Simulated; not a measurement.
Geometry relaxation of Ga4As4O (part 1 of 4)

The run: geometry relaxation of Ga4As4O (slab, 9 atoms in the cell). Method and program: DFT PBEsol, scalar-relativistic, plane waves, PAW, spin-polarised.

The structure derives from an entry of the Crystallography Open Database. The input holds or restrains some coordinates. Forces given for the steps count only the free coordinates. It belongs to a series of runs on one base structure; here: O put at a hollow As-As-Ga site. Figures and captions count atoms from 1; the log counts them from 0 in places.

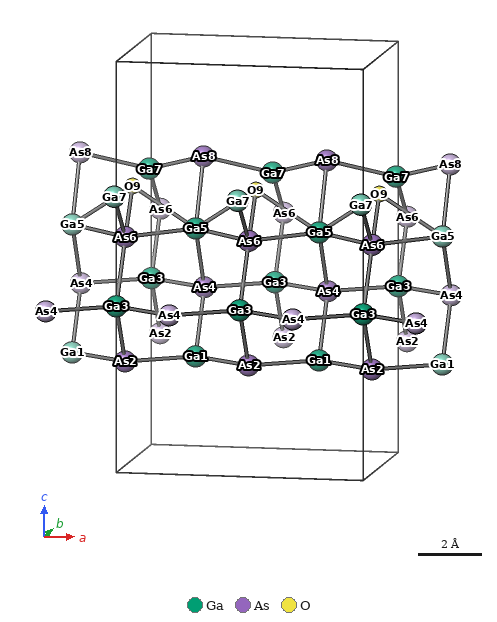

**Figure 1.** The input geometry (ball-and-stick view of the 2 × 1 repeat of the cell, with the vacuum cut short, seen slightly off an axis; neighbours outside the cell are drawn fainter; atoms are numbered from 1 in the order of the input). An atom can appear more than once, as a periodic image.

Input file
```yaml
crystal:
  lattice:
    - [4.0010046533, 0.0, 0.0]
    - [0.0, 5.6582750437, 0.0]
    - [0.0, 0.0, 25.0015069799]
  atoms:
    - { symbol: Ga, position: [0.5, 0.5, 0.3399795063] }
    - { symbol: As, position: [0.0, 0.25, 0.3399795063] }
    - { symbol: Ga, position: [0.0, 0.0, 0.4199947761] }
    - { symbol: As, position: [0.5, 0.75, 0.4199947761] }
    - { symbol: Ga, position: [0.5, 0.50524586, 0.5045739952] }
    - { symbol: As, position: [0.0, 0.2576007517, 0.5000867024] }
    - { symbol: Ga, position: [0.0, -0.0621054565, 0.563424193] }
    - { symbol: As, position: [0.5, 0.7252139246, 0.5894063427] }
    - { symbol: O, position: [0.0, 0.4627741309, 0.5582082233], spin: 2.0 }
basis:
  ecutwfc: 420
kpoints:
  mp_grid: { grid: [7, 5, 1] }
hamiltonian:
  xc: pbesol
scf:
  occupations: { method: gaussian, width: 0.05 }
output:
  forces: true
  eigenvalues: true
  populations: true
  write_density: true
  write_potential: true
  elf: true
  volumetric_format: npy
magnetization:
  spin_polarized: true
relax:
  adjacent_minimum: "off"
  f_tol: 0.03
  max_steps: 70
  constraints: [{ sites: [0, 1, 2, 3] }]
efield:
  axis: 3
  dipole_correction: true
  ramp_width: 0.04
```

Run on 2 threads of AMD EPYC (Zen 5), 64 GiB of memory available, shared host.

Launched with:
```bash
dft run input.yaml --threads 2 --pin off --max-ram 5120MiB --backend cpu --events-out ev --progress --plain --runs-dir out
```

Output
```
Engine: dft, x86_64-unknown-linux-gnu
Pseudopotentials: kind: paw
Pseudopotential: Ga, paw, valence charge 13, recommended cutoff 420 eV (normal), Ga.paw
Pseudopotential: As, paw, valence charge 15, recommended cutoff 420 eV (normal), As.paw
Pseudopotential: O, paw, valence charge 6, recommended cutoff 420 eV (normal), O.paw
Functional definition: PBEsol
  exchange = pbesol_x
  correlation = pbesol_c
Crystal: 9 atoms, lattice volume = 566.004 Å³
Basis set: ecut = 420 eV, 11137 PW (Γ), exchange–correlation on 54×80×360 points (8 copies of the dense FFT grid, shifted against one another)
Bands: 72, of which v1, the nominal top of the filled ones, is band 59 counted from 1 (58 counted from 0)
Symmetry: 2 space group operations
k-points: 12 of 35 (time reversal used)
Non-local potential: Ga, projectors of the file, l = 0: 2, l = 1: 2, l = 2: 3, l = 3: 1
Non-local potential: As, projectors of the file, l = 0: 2, l = 1: 2, l = 2: 3, l = 3: 1
Non-local potential: O, projectors of the file, l = 0: 2, l = 1: 2, l = 2: 1
PAW form: soft (Blöchl's): semilocal exchange-correlation on the pseudo side does not see the compensation charge
PAW frozen core: Ga, regenerated for the run's functional, and the local potential with it (the file was generated under x = pbe(κ = 0.804, μ = 0.2195149727645171), c = pbe(β = 0.06672455060314922))
PAW frozen core: As, regenerated for the run's functional, and the local potential with it (the file was generated under x = pbe(κ = 0.804, μ = 0.2195149727645171), c = pbe(β = 0.06672455060314922))
PAW frozen core: O, regenerated for the run's functional, and the local potential with it (the file was generated under x = pbe(κ = 0.804, μ = 0.2195149727645171), c = pbe(β = 0.06672455060314922))
PAW one-centre angular grid: Ga, 590 points (default); XC on 64 Gauss nodes
PAW one-centre angular grid: As, 590 points (default); XC on 64 Gauss nodes
PAW one-centre angular grid: O, 110 points (default); XC on 64 Gauss nodes
Initial density: superposition of atomic densities (neutral atoms: chi_scale 0, normalization atom)
Starting moments: Σ|m| = 2 μB on 1 of 9 sites
Initial wavefunctions: pseudopotential atomic-orbital guess
Functional: x = pbesol(κ = 0.804, μ = 0.12345679012345678), c = pbesol(β = 0.046)
SCF iter   1: F=—  HF=-34783.388820 eV  |F-HF|=—  |Δ(HF+E_count)|=         —  Δρ=3.69e-2 (↑1.22e-2 ↓3.69e-2)  dr2=1.36e1  dr2_m=2.25e0  M=0.189 μB ∫|m|=0.637 μB  β_m=0.30  ethr=3.10e-3  p=0.000 e·Å  D=4.84e-6 V/Å  ΔV_dip=-0.00 eV  dr2_dipole=1.50e0  V_vac-E_F(+/−)=6.27/6.27 eV  ⟨swp⟩=6.8  Hψ=7047  notcnv=0  defer=11
efield: sawtooth ramp at fractional position 0.9447 (placed from the atoms, in the widest stretch of the axis that holds none; the zero of the levels goes with the place), width 0.0400; the density the first Hamiltonian is built on has a dipole p = 0.000 e·Å; the dipole correction subtracts the counter field D = 4.84e-6 V/Å, which shifts the + side's vacuum level by -0.00 eV against the − side's; the planar-averaged density in the ramp window peaks in size at 6.5e-6 e/Å³
preconditioner: auto → LDOS  [metal: Δε(μ)=0.036 eV  Ē_g=13.785 eV  σ=0.050 eV  W_gap=0.36  n_scr=96 (ndim 8)  ℏωp=13.8 eV  f_vac=0.625  D(μ)=2.78/eV (n_scr^D=6)]
spin=Collinear: LDOS preconditioning applied to the charge; magnetization (m = ρ↑ − ρ↓) channel mixes plain (no charge-response kernel on spin).
SCF iter   2: F=—  HF=-34782.547673 eV  |F-HF|=—  |Δ(HF+E_count)|=   8.41e-1  Δρ=2.60e-2 (↑7.90e-3 ↓2.60e-2)  dr2=6.37e0  dr2_m=1.10e0  M=0.246 μB ∫|m|=0.568 μB  β_m=0.30  ethr=3.10e-3  p=-0.047 e·Å  D=-1.50e-2 V/Å  ΔV_dip=0.38 eV  dr2_dipole=5.91e-1  V_vac-E_F(+/−)=5.87/5.49 eV  ⟨swp⟩=2.3  Hψ=2312  notcnv=0  defer=149  κ⁻¹=1.0e0(r=1)
SCF iter   3: F=—  HF=-34781.920746 eV  |F-HF|=—  |Δ(HF+E_count)|=   6.27e-1  Δρ=1.05e-2 (↑1.05e-2 ↓9.72e-3)  dr2=9.51e-1  dr2_m=4.36e-1  M=0.323 μB ∫|m|=0.646 μB  β_m=0.30  ethr=3.10e-3  p=-0.099 e·Å  D=-3.18e-2 V/Å  ΔV_dip=0.80 eV  dr2_dipole=2.34e-1  V_vac-E_F(+/−)=5.14/4.34 eV  ⟨swp⟩=3.2  Hψ=2951  notcnv=0  defer=152  κ⁻¹=1.2e-2(r=2)
SCF iter   4: F=—  HF=-34782.055787 eV  |F-HF|=—  |Δ(HF+E_count)|=   1.35e-1  Δρ=1.22e-2 (↑4.80e-3 ↓1.22e-2)  dr2=1.01e0  dr2_m=3.32e-1  M=0.244 μB ∫|m|=0.503 μB  β_m=0.30  ethr=8.06e-4  p=-0.057 e·Å  D=-1.81e-2 V/Å  ΔV_dip=0.45 eV  dr2_dipole=1.06e-1  V_vac-E_F(+/−)=5.22/4.77 eV  ⟨swp⟩=3.0  Hψ=2451  notcnv=0  defer=146  κ⁻¹=9.1e-3(r=3)
SCF iter   5: F=—  HF=-34782.019573 eV  |F-HF|=—  |Δ(HF+E_count)|=   3.62e-2  Δρ=6.46e-3 (↑5.75e-3 ↓6.46e-3)  dr2=3.33e-2  dr2_m=1.88e-1  M=0.171 μB ∫|m|=0.442 μB  β_m=0.30  ethr=8.06e-4  p=-0.054 e·Å  D=-1.72e-2 V/Å  ΔV_dip=0.43 eV  dr2_dipole=6.15e-3  V_vac-E_F(+/−)=4.91/4.48 eV  ⟨swp⟩=2.3  Hψ=2267  notcnv=0  defer=146  κ⁻¹=2.2e-4(r=4)
SCF iter   6: F=—  HF=-34782.059798 eV  |F-HF|=—  |Δ(HF+E_count)|=   4.02e-2  Δρ=4.98e-3 (↑4.72e-3 ↓4.98e-3)  dr2=5.76e-3  dr2_m=1.21e-1  M=0.150 μB ∫|m|=0.386 μB  β_m=0.30  ethr=2.82e-5  p=-0.066 e·Å  D=-2.11e-2 V/Å  ΔV_dip=0.53 eV  dr2_dipole=4.83e-5  V_vac-E_F(+/−)=4.92/4.39 eV  ⟨swp⟩=2.0  Hψ=2884  notcnv=0  defer=154  κ⁻¹=7.1e-5(r=5)
SCF iter   7: F=—  HF=-34782.088050 eV  |F-HF|=—  |Δ(HF+E_count)|=   2.83e-2  Δρ=4.14e-3 (↑3.72e-3 ↓4.14e-3)  dr2=5.45e-3  dr2_m=8.00e-2  M=0.123 μB ∫|m|=0.332 μB  β_m=0.30  ethr=4.88e-6  p=-0.064 e·Å  D=-2.06e-2 V/Å  ΔV_dip=0.51 eV  dr2_dipole=1.45e-3  V_vac-E_F(+/−)=4.91/4.39 eV  ⟨swp⟩=2.0  Hψ=2693  notcnv=0  defer=154  κ⁻¹=1.4e-5(r=6)
SCF iter   8: F=—  HF=-34782.103788 eV  |F-HF|=—  |Δ(HF+E_count)|=   1.57e-2  Δρ=3.23e-3 (↑3.19e-3 ↓3.23e-3)  dr2=1.74e-4  dr2_m=5.35e-2  M=0.102 μB ∫|m|=0.283 μB  β_m=0.44  ethr=4.62e-6  p=-0.068 e·Å  D=-2.16e-2 V/Å  ΔV_dip=0.54 eV  dr2_dipole=3.48e-5  V_vac-E_F(+/−)=4.91/4.37 eV  ⟨swp⟩=2.0  Hψ=2526  notcnv=0  defer=154
Mixer restart at iter 8: flushing history
spin-set hold released at iteration 8 (site moments contracting): the magnetisation degrees of freedom join the quasi-Newton model from the next iteration; the mixer history was flushed
SCF iter   9: F=—  HF=-34782.117433 eV  |F-HF|=—  |Δ(HF+E_count)|=   1.36e-2  Δρ=2.37e-3 (↑2.28e-3 ↓2.37e-3)  dr2=2.11e-4  dr2_m=2.80e-2  M=0.074 μB ∫|m|=0.225 μB  β_m=0.65  ethr=1.47e-7  p=-0.068 e·Å  D=-2.17e-2 V/Å  ΔV_dip=0.54 eV  dr2_dipole=3.69e-5  V_vac-E_F(+/−)=4.91/4.36 eV  ⟨swp⟩=3.0  Hψ=3472  notcnv=0  defer=154
density mixer auto → msr1: a metal under ldos (density of states about μ 0.58 of a free-electron gas's, 96 screened modes)
SCF iter  10: F=—  HF=-34782.136346 eV  |F-HF|=—  |Δ(HF+E_count)|=   1.89e-2  Δρ=1.93e-4 (↑1.93e-4 ↓1.91e-4)  dr2=1.00e-4  dr2_m=1.84e-4  M=0.002 μB ∫|m|=0.045 μB  β_m=0.82  ethr=1.47e-7  p=-0.069 e·Å  D=-2.22e-2 V/Å  ΔV_dip=0.56 eV  dr2_dipole=2.97e-5  V_vac-E_F(+/−)=4.91/4.35 eV  ⟨swp⟩=4.0  Hψ=4339  notcnv=0  defer=154
SCF iter  11: F=—  HF=-34782.137515 eV  |F-HF|=—  |Δ(HF+E_count)|=   1.17e-3  Δρ=9.18e-5 (↑5.22e-5 ↓9.18e-5)  dr2=7.74e-5  dr2_m=2.01e-5  M=-0.001 μB ∫|m|=0.014 μB  β_m=0.83  ethr=8.52e-8  p=-0.069 e·Å  D=-2.20e-2 V/Å  ΔV_dip=0.55 eV  dr2_dipole=1.10e-5  V_vac-E_F(+/−)=4.91/4.36 eV  ⟨swp⟩=3.0  Hψ=3026  notcnv=0  defer=154
SCF iter  12: F=—  HF=-34782.137547 eV  |F-HF|=—  |Δ(HF+E_count)|=   3.27e-5  Δρ=2.75e-5 (↑2.75e-5 ↓2.46e-5)  dr2=6.32e-6  dr2_m=2.30e-6  M=-0.001 μB ∫|m|=0.006 μB  β_m=0.77  ethr=1.91e-8  p=-0.069 e·Å  D=-2.20e-2 V/Å  ΔV_dip=0.55 eV  dr2_dipole=2.82e-7  V_vac-E_F(+/−)=4.91/4.36 eV  ⟨swp⟩=20.0  Hψ=16772  notcnv=0
SCF iter  13: F=—  HF=-34782.137550 eV  |F-HF|=—  |Δ(HF+E_count)|=   2.54e-6  Δρ=1.59e-5 (↑1.34e-5 ↓1.59e-5)  dr2=1.31e-6  dr2_m=8.00e-7  M=-0.001 μB ∫|m|=0.003 μB  β_m=0.72  ethr=5.36e-9  p=-0.069 e·Å  D=-2.21e-2 V/Å  ΔV_dip=0.55 eV  dr2_dipole=9.69e-9  V_vac-E_F(+/−)=4.91/4.36 eV  ⟨swp⟩=13.8  Hψ=16649  notcnv=0
SCF iter  14: F=—  HF=-34782.137551 eV  |F-HF|=—  |Δ(HF+E_count)|=   1.27e-6  Δρ=8.43e-6 (↑7.04e-6 ↓8.43e-6)  dr2=3.79e-7  dr2_m=2.74e-7  M=-0.000 μB ∫|m|=0.002 μB  β_m=0.83  ethr=1.11e-9  p=-0.069 e·Å  D=-2.21e-2 V/Å  ΔV_dip=0.55 eV  dr2_dipole=2.63e-8  V_vac-E_F(+/−)=4.91/4.36 eV  ⟨swp⟩=13.2  Hψ=13115  notcnv=0
SCF iter  15: F=—  HF=-34782.137552 eV  |F-HF|=—  |Δ(HF+E_count)|=   8.75e-7  Δρ=3.78e-6 (↑3.16e-6 ↓3.78e-6)  dr2=4.86e-8  dr2_m=5.32e-8  M=-0.000 μB ∫|m|=0.001 μB  β_m=0.83  ethr=3.21e-10  p=-0.069 e·Å  D=-2.21e-2 V/Å  ΔV_dip=0.55 eV  dr2_dipole=9.03e-11  V_vac-E_F(+/−)=4.91/4.36 eV  ⟨swp⟩=12.8  Hψ=13087  notcnv=0
SCF iter  16: F=-34782.137552 eV  HF=-34782.137552 eV  |F-HF|=9.02e-9  |Δ(HF+E_count)|=   2.09e-7  Δρ=1.05e-6 (↑1.05e-6 ↓1.01e-6)  dr2=7.67e-9  dr2_m=4.41e-9  M=-0.000 μB ∫|m|=0.000 μB  ethr=4.12e-11  p=-0.069 e·Å  D=-2.21e-2 V/Å  ΔV_dip=0.55 eV  dr2_dipole=1.03e-9  V_vac-E_F(+/−)=4.91/4.36 eV  ⟨swp⟩=11.5  Hψ=11841  notcnv=0
WARN: the starting moments were not kept: the SCF closed with an absolute magnetisation of 2.7e-4 μB, where they sum to 2 μB in size (1 site). That is at most 0.1 of that sum. Measured as dr2_m measures the in/out step, that magnetisation stands 4.6e-9 eV from none, at or under the dr2_threshold of 2.3e-5 eV: it is no larger than a step whose dr2_m would equal this threshold. The system may hold no moment; this SCF shows only that its start led to no more than that. To try another start: raise the starting moments (crystal.atoms[].spin, magnetization.per_species, magnetization.initial_magnetization, or on a non-collinear deck that types none of these the spinor_matrix: blocks that start its atoms; where the total moment is fixed, keep their sum and leave initial_magnetization as it is; typed ones take the place of any that the run laid by itself, positive ones on a crystal's lanthanoids without a Hubbard term where scf.initial_density.shell_occupations: [] is typed) or, if the notice of its spin-set hold's release reads "site moments contracting" or "site moments show no strong build", lengthen the hold (scf.mixing.spin_hold: { on: { confirm: 4 } }). Each may lead to a state that holds a moment. A second SCF, from the converged charge density, with the starting moments and any scf.initial_density.shell_occupations laid on it anew, would have followed, and was not run: the deck does not ask for one (magnetization.retry_lost_moments is false, the default). To let it run, set magnetization.retry_lost_moments: true and run the deck again, where that key's refused combinations let it; where memory then withholds it, that run's warning says so.
SCF 1 converged in 16 iterations: F = -34782.137552 eV  dr2 = 7.67e-9
  greatest PAW one-centre occupation: 0.999 electrons in one spin orbital (limit 2), on the As atom at site 5 (counted from 0), in its partial waves of l = 2
relax step   1: F+E_penalty+E_count = -34782.13755224 eV  Δ(F+E_penalty+E_count) = +0.000e0 eV  max|allowed force component| = 4.007e-1 eV/Å  Δτ_max = 0.0000 Å  (16 SCF iters, dr2 threshold 2.25e-5 eV, accepted)
Initial density: handed on by an earlier stage of this run
Starting moments: Σ|m| = 2 μB on 1 of 9 sites; this step starts from the density that it was given
Initial wavefunctions: those handed on with the density
iter 1 solved again at ethr=1.29e-4 eV; its pass at ethr=3.10e-3 eV (dr2=1.53e-1 eV) is discarded
```

The PBEsol relaxation behind this (9 atoms in its input) took 9.1 min of wall time on 2 threads of AMD EPYC 9R45 (Zen 5). The machine was shared with other jobs. The program was a development build.
